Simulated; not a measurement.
**Field-gradient calculation of SrTiO$_{3}$**

The run: field-gradient calculation of SrTiO$_{3}$ (R-3m, 5 atoms in the cell). Method and program: DFT, PBE, PAW with the program's default frozen-core files, scalar-relativistic, no spin polarisation.

The structure derives from an entry of the Crystallography Open Database. It belongs to a series of runs on one base structure; here: equal xy, yz and zx shear strains of +3 %, PAW files. Figures and captions count atoms from 1; the log counts them from 0 in places.

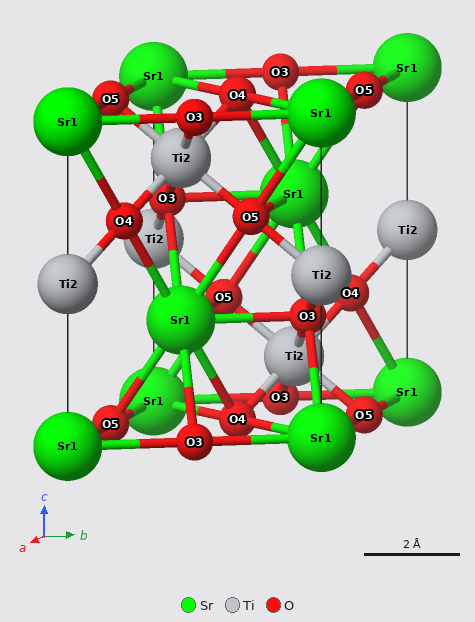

Fig. 1: The structure (ball-and-stick view of the cell 3 times as large as that of the calculation, set on its symmetry axes, seen slightly off an axis; atoms are numbered from 1 in the order of the input).

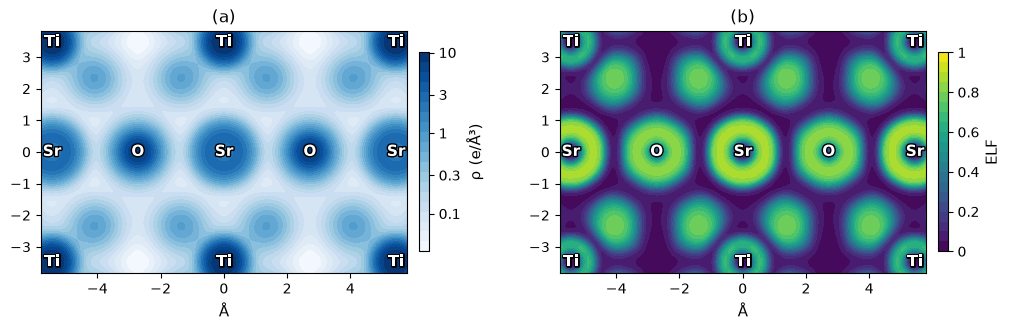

Fig. 2: (a) valence electron density; (b) electron localisation function on the (100) plane of the conventional cell. Sr–O (2.72 Å): the density is about 0.16 e/Å³ at the midpoint; the ELF is about 0.05 at the midpoint, which marks ionic bonding with no shared pair. Away from the nuclei the density in this plane falls to 0.03 e/Å³ at its lowest. The strong features right at Sr and Ti lie inside the PAW spheres (semicore, d or f shells) and say nothing about bonding. Core electrons are frozen (PAW), so the fields are smoothed inside the atomic spheres.

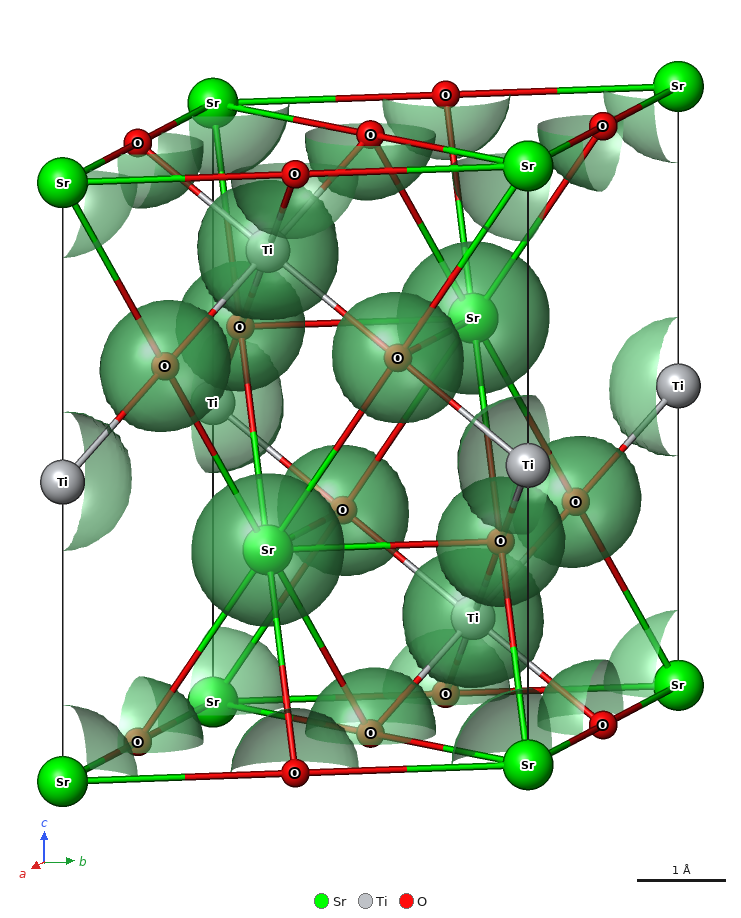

Fig. 3: Isosurface of the valence electron density at 1 e/Å³ (green), seen slightly off an axis. Sticks mark near contacts. The outline is the cell set on symmetry axes. At this value the density breaks into separate islands; it holds about 70 % of the electrons treated as valence (semicore included). It is pinched off along the Ti–O (1.95 Å), Sr–O (2.72 Å) and Sr–O (2.80 Å) contacts. On the grid the lowest density along these lines, outside the cores, is 0.71 e/Å³ (Ti–O, 1.95 Å), 0.16 e/Å³ (Sr–O, 2.72 Å) and 0.13 e/Å³ (Sr–O, 2.80 Å).

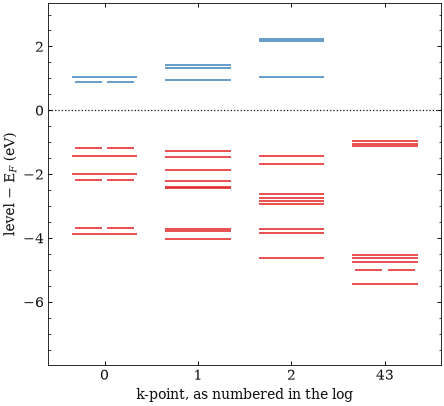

Fig. 4: Kohn–Sham levels near the Fermi level (dotted) at the few k-points that the log prints; levels within 0.02 eV of each other stand side by side. Among these points the highest filled and lowest empty levels are 1.86 eV apart, which is the gap on the mesh.

The input and output of the run follow.

**The input**
```yaml
crystal:
  lattice:
    - [3.905, 0.058575, 0.058575]
    - [0.058575, 3.905, 0.058575]
    - [0.058575, 0.058575, 3.905]
  atoms:
    - { symbol: Sr, position: [0.0, 0.0, 0.0] }
    - { symbol: Ti, position: [0.5, 0.5, 0.5] }
    - { symbol: O, position: [0.0, 0.5, 0.5] }
    - { symbol: O, position: [0.5, 0.0, 0.5] }
    - { symbol: O, position: [0.5, 0.5, 0.0] }
kpoints:
  mp_grid: { grid: [7, 7, 7] }
scf:
  occupations: { method: fermi_dirac, width: 0.05 }
hamiltonian:
  xc: pbe
  pseudopotentials: { kind: paw }
output:
  forces: true
  stress: true
  eigenvalues: true
  efg: { contact_densities: true }
  write_density: true
  write_potential: true
  elf: true
  volumetric_format: npy
```

Command:
```bash
dft run input.yaml --threads 2 --pin off --max-ram 6144MiB --backend cpu --events-out ev --progress --plain --runs-dir out
```

**The program's output**
```
Sr: output.efg is read without spin–orbit coupling, which moves field gradients at and beside such atoms by some per cent and up to a factor of two; PAW files take it under magnetization.noncollinear and magnetization.spin_orbit
Engine: dft, aarch64-unknown-linux-gnu
Pseudopotentials: kind: paw
Pseudopotential: Sr, paw, valence charge 10, recommended cutoff 420 eV (normal), Sr.paw
Pseudopotential: Ti, paw, valence charge 12, recommended cutoff 420 eV (normal), Ti.paw
Pseudopotential: O, paw, valence charge 6, recommended cutoff 420 eV (normal), O.paw
Functional definition: PBE
  parameter kappa = 0.804
  parameter beta = 0.06672455060314922
  exchange = pbe_x(kappa = kappa, mu = beta*pi^2/3)
  correlation = pbe_c(beta = beta)
Crystal: 5 atoms, lattice volume = 59.508 Å³
Basis set: ecut = 420 eV, 1177 PW (Γ), exchange–correlation on 54×54×54 points (8 copies of the dense FFT grid, shifted against one another)
Bands: 25, of which v1, the nominal top of the filled ones, is band 20 counted from 1 (19 counted from 0)
Symmetry: 12 space group operations
Space group: R-3m (ITA 166), of the structure as read, at distance tolerance 3.9e-5 Å
k-points: 44 of 343
Non-local potential: Sr, projectors of the file, l = 0: 3, l = 1: 2, l = 2: 2
Non-local potential: Ti, projectors of the file, l = 0: 3, l = 1: 2, l = 2: 3, l = 3: 1
Non-local potential: O, projectors of the file, l = 0: 2, l = 1: 2, l = 2: 1
PAW form: soft (Blöchl's): semilocal exchange-correlation on the pseudo side does not see the compensation charge
PAW one-centre angular grid: Sr, 110 points (default); XC on 64 Gauss nodes
PAW one-centre angular grid: Ti, 590 points (default); XC on 64 Gauss nodes
PAW one-centre angular grid: O, 110 points (default); XC on 64 Gauss nodes
Initial density: superposition of atomic densities (neutral atoms: chi_scale 0, normalization atom), corrected by the library's trained network
Initial wavefunctions: pseudopotential atomic-orbital guess
Functional: x = pbe(κ = 0.804, μ = 0.2195149727645171), c = pbe(β = 0.06672455060314922)
SCF iter   1: F=—  HF=-7754.408947 eV  |F-HF|=—  |Δ(HF+E_count)|=         —  Δρ=1.98e-3  dr2=1.33e-3  ethr=1.77e-3  ⟨swp⟩=7.1  Hψ=5762  notcnv=0
preconditioner: auto → Resta (q_TF=auto, 2.554 Å⁻¹)  ε∞=5.6  [insulator: Δε(μ)=1.843 eV  Ē_g=12.241 eV  σ=0.050 eV  W_gap=1.00  n_scr=18 (ndim 8)  ℏωp=26.4 eV  f_vac=0.000  D(μ)=0.00/eV (n_scr^D=0)  ε∞_Penn≈5.6]
SCF iter   2: F=—  HF=-7754.411420 eV  |F-HF|=—  |Δ(HF+E_count)|=   2.47e-3  Δρ=9.34e-4  dr2=2.00e-4  ethr=3.32e-6  ⟨swp⟩=3.2  Hψ=2419  notcnv=0
SCF iter   3: F=—  HF=-7754.411546 eV  |F-HF|=—  |Δ(HF+E_count)|=   1.26e-4  Δρ=2.14e-4  dr2=1.81e-5  ethr=4.99e-7  ⟨swp⟩=2.4  Hψ=1466  notcnv=0
SCF iter   4: F=—  HF=-7754.410989 eV  |F-HF|=—  |Δ(HF+E_count)|=   5.57e-4  Δρ=6.08e-5  dr2=2.90e-6  ethr=4.54e-8  ⟨swp⟩=2.0  Hψ=1901  notcnv=0
SCF iter   5: F=—  HF=-7754.410989 eV  |F-HF|=—  |Δ(HF+E_count)|=   2.60e-7  Δρ=2.36e-5  dr2=5.62e-7  ethr=7.24e-9  ⟨swp⟩=1.8  Hψ=1114  notcnv=0
SCF iter   6: F=-7754.410989 eV  HF=-7754.410989 eV  |F-HF|=3.41e-8  |Δ(HF+E_count)|=   1.01e-7  Δρ=5.76e-6  dr2=4.47e-8  ethr=2.50e-10  ⟨swp⟩=11.2  Hψ=8704  notcnv=0
SCF 1 converged in 6 iterations: F = -7754.410989 eV  dr2 = 4.47e-8
  greatest PAW one-centre occupation: 0.999 electrons in one spin orbital (limit 2), on the Ti atom at site 1 (counted from 0), in its partial waves of l = 0
SCF converged after 6 iterations
Free energy (F): -7754.410989 eV
Harris-Foulkes:  -7754.410989 eV  (|F-HF|=3.41e-8)
Internal energy: -7754.410989 eV  (E = F + TS)
E sigma→0 (E₀):  -7754.410989 eV
Fermi energy:    10.939279 eV
--- Per-component energies (eV) ---
  E_band       = -204.305039
  E_kinetic    = 1048.674514
  E_local      = -2383.369577  (includes V_loc(G=0)·N_el)
  E_nonlocal   = 348.075927
  E_hartree    = 834.624640
  E_xc         = -496.706483
  E_vxc        = -572.574909  (∫ρ·V_xc dr)
  E_paw        = -4213.770655  (= ΣΔE_a)
  E_vpaw       = -314.363553  (= ΣTr[D̂ρ^β])
  E_aug_tail   = 0.007581  (compensation charges beyond the density's cutoff)
  E_ewald      = -2891.946937
  E_smearing   = -0.000000  (= −TS)
  E_closure    = -0.000000  (closes the sum)
  Σ components = -7754.410989   (vs F -7754.410989, Δ=0.00e0)
--- Forces (eV/Å), atoms counted from 1 ---
  atom   1  Sr     0.00000000     0.00000000     0.00000000
  atom   2  Ti    -0.00000000    -0.00000000     0.00000000
  atom   3  O      0.00000000    -0.00000000     0.00000000
  atom   4  O      0.00000000    -0.00000000     0.00000000
  atom   5  O     -0.00000000     0.00000000    -0.00000000
  max |Σ_I F_I| component: 1.24e-29 eV/Å
--- Stress (GPa, compression-positive) ---
        4.542501      -3.374526      -3.374526
       -3.374526       4.542501      -3.374526
       -3.374526      -3.374526       4.542501
  P = ⅓ Tr σ = 4.5425 GPa (45.425 kbar)
--- PAW observables at the nuclei: V_zz in 10²¹ V/m², potentials from the cell's mean, atoms counted from 1 ---
  atom   1  Sr V_zz =    +1.958232   η = 0.0000   by run symmetry: allowed
            electrostatic potential = -5512.532804 V   contact ρ = 401062.102695 e/Å³
  atom   2  Ti V_zz =    -1.296766   η = 0.0000   by run symmetry: allowed
            electrostatic potential = -2529.217045 V   contact ρ = 56792.465054 e/Å³
  atom   3  O  V_zz =    +1.478565   η = 0.3043   by run symmetry: allowed
            electrostatic potential = -626.713760 V   contact ρ = 2157.108843 e/Å³
  atom   4  O  V_zz =    +1.478565   η = 0.3043   by run symmetry: allowed
            electrostatic potential = -626.713760 V   contact ρ = 2157.108843 e/Å³
  atom   5  O  V_zz =    +1.478565   η = 0.3043   by run symmetry: allowed
            electrostatic potential = -626.713760 V   contact ρ = 2157.108843 e/Å³
--- Band table (eV; the first three rows and the last of 44) ---
  k-point 0: bands = ["-46.3912", "-22.7049", "-22.6643", "-22.6643", "-22.6329", "-7.4163", "-6.4271", "-6.4271", "-4.7169", "-4.7169", "-4.6782", "7.0795", "7.2524", "7.2524", "8.7648", "8.7648", "8.9548", "9.5053", "9.7564", "9.7564", "11.8283", "11.8283", "11.9722", "14.3456", "14.3456"]
  k-point 1: bands = ["-46.3909", "-22.7385", "-22.6637", "-22.6460", "-22.6257", "-7.4257", "-6.4285", "-6.4210", "-4.7068", "-4.6815", "-4.5706", "6.9123", "7.1446", "7.2365", "8.5202", "8.5508", "8.7209", "9.0708", "9.4649", "9.6554", "11.8986", "12.2756", "12.3690", "14.3498", "14.9262"]
  k-point 2: bands = ["-46.3904", "-22.7859", "-22.6624", "-22.6399", "-22.6026", "-7.5138", "-6.4071", "-6.3072", "-4.6838", "-4.6603", "-4.3156", "6.3069", "7.1098", "7.2108", "7.9897", "8.0846", "8.2050", "8.3243", "9.2605", "9.5198", "11.9782", "13.1037", "13.1691", "14.3565", "15.8690"]
  k-point 43: bands = ["-46.3876", "-22.7246", "-22.7230", "-22.7036", "-22.6399", "-6.2721", "-6.1559", "-6.0871", "-4.9089", "-4.9058", "-4.7872", "5.5123", "5.9286", "5.9305", "6.2016", "6.3020", "6.3981", "9.8160", "9.8741", "9.9691", "14.3392", "14.3508", "14.4320", "17.1168", "17.1423"]
```

**File rho_z.tsv**
```
# z_ang	rho[e/angstrom^3]
# format = dft-planar-average/11
# lattice	3.905000000	0.058575000	0.058575000
# lattice	0.058575000	3.905000000	0.058575000
# lattice	0.058575000	0.058575000	3.905000000
# sites	5
# site	38	0.000000000	0.000000000	0.000000000
# site	22	2.011075000	2.011075000	2.011075000
# site	8	0.058575000	1.981787500	1.981787500
# site	8	1.981787500	0.058575000	1.981787500
# site	8	1.981787500	1.981787500	0.058575000
0.000000	8.709206e-1
0.144662	8.351407e-1
0.289324	7.308925e-1
0.433987	5.792876e-1
0.578649	4.238354e-1
0.723311	3.015494e-1
0.867973	2.285214e-1
1.012635	2.105938e-1
1.157297	2.579764e-1
1.301960	3.985183e-1
1.446622	6.634147e-1
1.591284	1.029566e0
1.735946	1.384029e0
1.880608	1.595678e0
2.025270	1.595678e0
2.169933	1.384029e0
2.314595	1.029566e0
2.459257	6.634147e-1
2.603919	3.985183e-1
2.748581	2.579764e-1
2.893243	2.105938e-1
3.037906	2.285214e-1
3.182568	3.015494e-1
3.327230	4.238354e-1
3.471892	5.792876e-1
3.616554	7.308925e-1
3.761216	8.351407e-1
```

**File v_z.tsv**
```
# z_ang	v_es[eV]	v_tot[eV]
# format = dft-planar-average/11
# xc	pbe
# density_cutoff_ev	1680
# datasets	Sr=:simpson_from_first_knot:soft	Ti=:simpson_from_first_knot:soft	O=:simpson_from_first_knot:soft
# lattice	3.905000000	0.058575000	0.058575000
# lattice	0.058575000	3.905000000	0.058575000
# lattice	0.058575000	0.058575000	3.905000000
# sites	5
# site	38	0.000000000	0.000000000	0.000000000
# site	22	2.011075000	2.011075000	2.011075000
# site	8	0.058575000	1.981787500	1.981787500
# site	8	1.981787500	0.058575000	1.981787500
# site	8	1.981787500	1.981787500	0.058575000
0.000000	-5.762420e0	-1.824402e1
0.144662	-4.736680e0	-1.703234e1
0.289324	-1.892024e0	-1.367696e1
0.433987	1.935360e0	-9.094298e0
0.578649	5.877546e0	-4.322784e0
0.723311	8.756429e0	-7.087183e-1
0.867973	1.010973e1	1.104998e0
1.012635	1.036711e1	1.431064e0
1.157297	9.836602e0	5.402367e-1
1.301960	8.201030e0	-2.115950e0
1.446622	5.336074e0	-6.270713e0
1.591284	2.511948e0	-1.026836e1
1.735946	2.834004e-1	-1.334599e1
1.880608	-9.829241e-1	-1.504361e1
2.025270	-9.829241e-1	-1.504361e1
2.169933	2.834004e-1	-1.334599e1
2.314595	2.511948e0	-1.026836e1
2.459257	5.336074e0	-6.270713e0
2.603919	8.201030e0	-2.115950e0
2.748581	9.836602e0	5.402367e-1
2.893243	1.036711e1	1.431064e0
3.037906	1.010973e1	1.104998e0
3.182568	8.756429e0	-7.087183e-1
3.327230	5.877546e0	-4.322784e0
3.471892	1.935360e0	-9.094298e0
3.616554	-1.892024e0	-1.367696e1
3.761216	-4.736680e0	-1.703234e1
```

**Results in brief**

```json
{"quantity": "outcome", "value": "converged"}
{"quantity": "space group (tolerance 0.01 Å)", "value": "R-3m (166)"}
{"quantity": "electrons treated", "value": "40"}
{"quantity": "free energy", "value": "−7754.4110 eV"}
{"quantity": "Fermi energy", "value": "10.939 eV"}
{"quantity": "gap on the k-point mesh", "value": "1.86 eV"}
{"quantity": "pressure", "value": "4.54 GPa"}
{"quantity": "field gradient V_zz (10²¹ V/m²)", "value": "Sr 1.96, Ti −1.30, O 1.48, O 1.48, O 1.48"}
{"quantity": "largest force (length of the vector)", "value": "under 0.001 eV/Å"}
{"quantity": "hardware", "value": "2 threads of Arm Neoverse V2, 24 GiB of memory available, shared host"}
{"quantity": "wall time", "value": "3.2 s (CPU time 5.8 s)"}
{"quantity": "peak memory", "value": "0.42 GiB"}
```

**Remarks**

The program warns: the field gradients leave out spin–orbit coupling.
